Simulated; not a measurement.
# The crystal structure of WCl₂

WCl₂, orthorhombic, space group Cmce (No. 64), a = 15.102 Å, b = 11.358 Å and c = 11.357 Å. The picture shows the structure after relaxing cell and atoms with PBEsol.

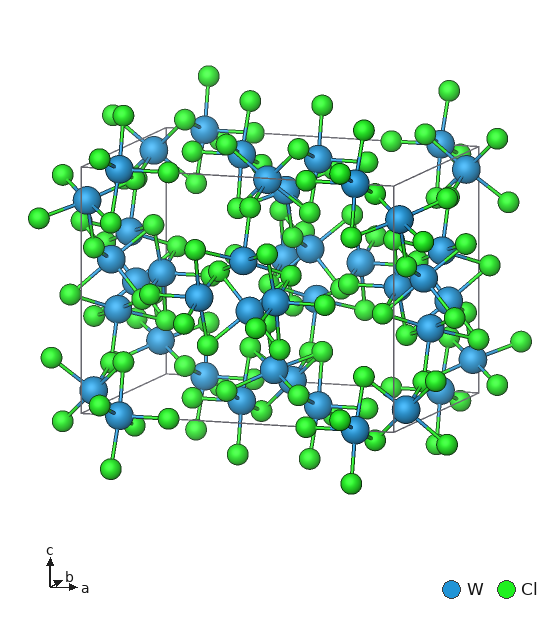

Thin lines mark the conventional cell. Atoms beyond the cell are drawn where they complete the neighbours of those inside.

Around each W lie five Cl, at the corners of a square pyramid, 2.38–2.49 Å away. The WCl₅ square pyramids share edges and corners with one another. The bonds drawn link the atoms into layers; none run from one layer to the next.

The conventional cell holds 24 formula units in 1948.2 Å³, which makes a density of 5.21 g/cm³. Whether WCl₂ takes this structure at room conditions isn't tested here.

Measured cost: 3.1 min on 4 threads of Arm Neoverse V2, shared host (cell relaxation, PBEsol, WCl2, 36 atoms, k-mesh 3×3×3, cutoff 420 eV).
